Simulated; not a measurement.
SmS

The calculation's input:

```
crystal:
  lattice:
    - [0.0, 2.94, 2.94]
    - [2.94, 0.0, 2.94]
    - [2.94, 2.94, 0.0]
  atoms:
    - { symbol: Sm, position: [0.5, 0.5, 0.5], spin: 5.0 }
    - { symbol: S, position: [0.0, 0.0, 0.0] }
hamiltonian:
  xc: pbe
  pseudopotentials: { kind: paw }
magnetization:
  spin_polarized: true
kpoints:
  mp_grid: { grid: [8, 8, 8] }
scf:
  occupations: { method: gaussian, width: 0.018 }
output:
  forces: true
  stress: true
  eigenvalues: true
  write_density: true
  write_potential: true
  elf: true
  volumetric_format: npy
```

Launched as:

```sh
dft run input.yaml --threads 2 --pin off --max-ram 5632MiB --backend cpu --events-out ev --progress --plain --runs-dir out
```

Below, planes, directions and counts refer to the conventional cell (a = 5.88 Å, b = 5.88 Å, c = 5.88 Å, α = 90.00°, β = 90.00°, γ = 90.00°).

Space group Fm-3m; the SCF solution may not be the lowest one; no Hubbard U on the f states and no spin–orbit coupling; the program warned that an open shell was started evenly filled; spin-polarised.

Level of theory: Kohn-Sham DFT of a periodic cell, PBE, built-in PAW.

Core electrons are frozen (PAW), and the valence fields are smoothed inside the atomic spheres.

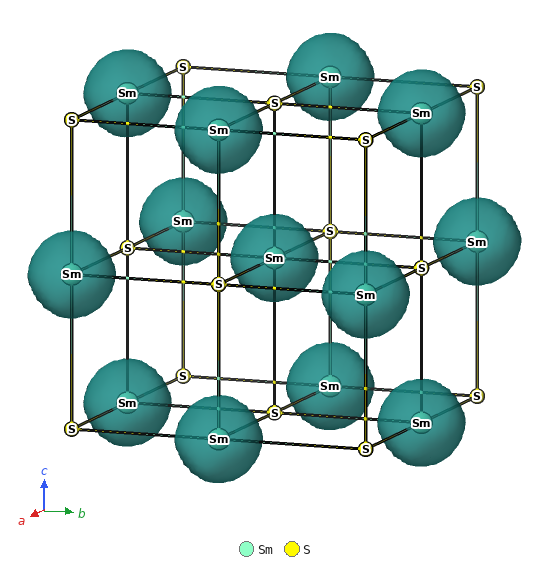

Figure 1. Isosurface of the spin density (up minus down) at +0.4 e/Å³ (teal), seen slightly off an axis. Sticks mark near contacts.

Question: Where is the spin, and how is it ordered?

Answer: The spin density sits on Sm: +5.6 μB (×4) in one cell of 8 atoms, with smaller moments on S (up to −0.06 μB): parallel moments, as they must be, since the calculation's own cell holds one magnetic site. The cell of the calculation (2 atoms) carries 5.9 μB of net spin moment.

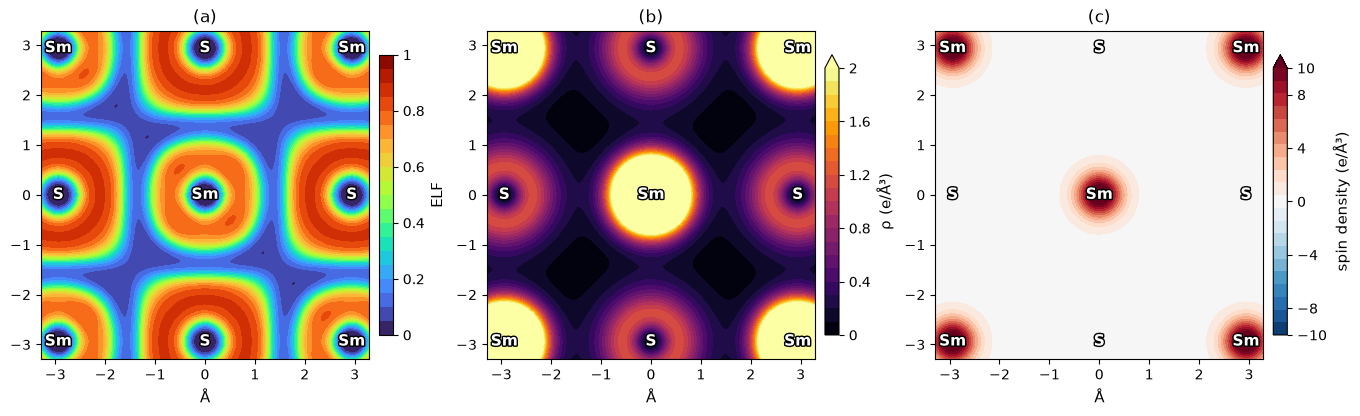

Figure 2. (a) ELF; (b) valence electron density; (c) spin density (up minus down) on the (001) plane of the conventional cell.

Question: Read the bonding off the picture.

Answer: The plane passes through Sm and S nuclei. Sm–S (2.94 Å): the density is about 0.21 e/Å³ at the midpoint; the ELF peaks at about 0.85 in the valence shell of S, 0.8 Å from its nucleus, and drops to about 0.10 between the two atoms: no shared electron pair shows on this line. Between the atoms the lowest density in this plane is 0.06 e/Å³. The features right at Sm lie inside the PAW spheres, where the map follows smoothed inner orbitals and isn't to be read closely.

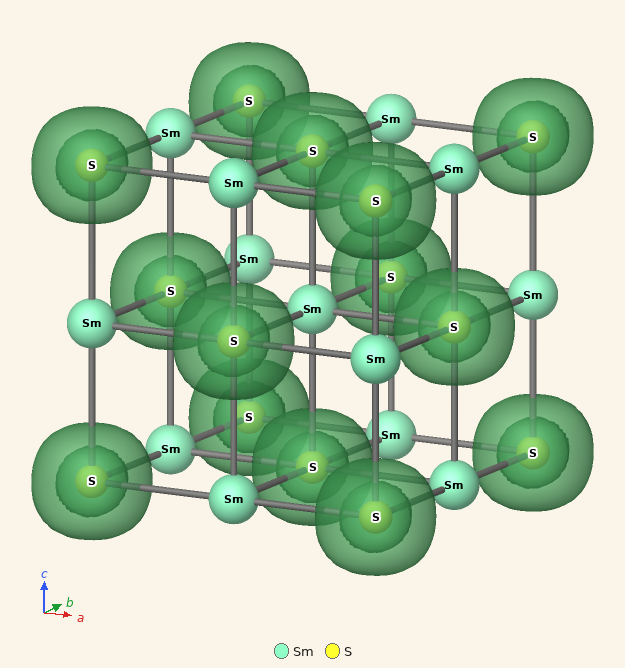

Figure 3. Isosurface of the electron localisation function at 0.8 (green), seen at an oblique angle. Only the valence region is drawn (cores and ρ < 0.01 e/Å³ removed). Sticks mark near contacts.

Question: Where are the electrons localised?

Answer: At this value the surface marks out four regions wrapped around S (the valence shell of each), counted in one cell of 8 atoms. Regions shared between cells count once.

Timing: the PBE single point behind this (2 atoms in its input) took 14 s of wall time on 2 threads of Arm Neoverse N1, with a peak memory of 0.35 GiB. The host was shared with other jobs. The program was a development build.
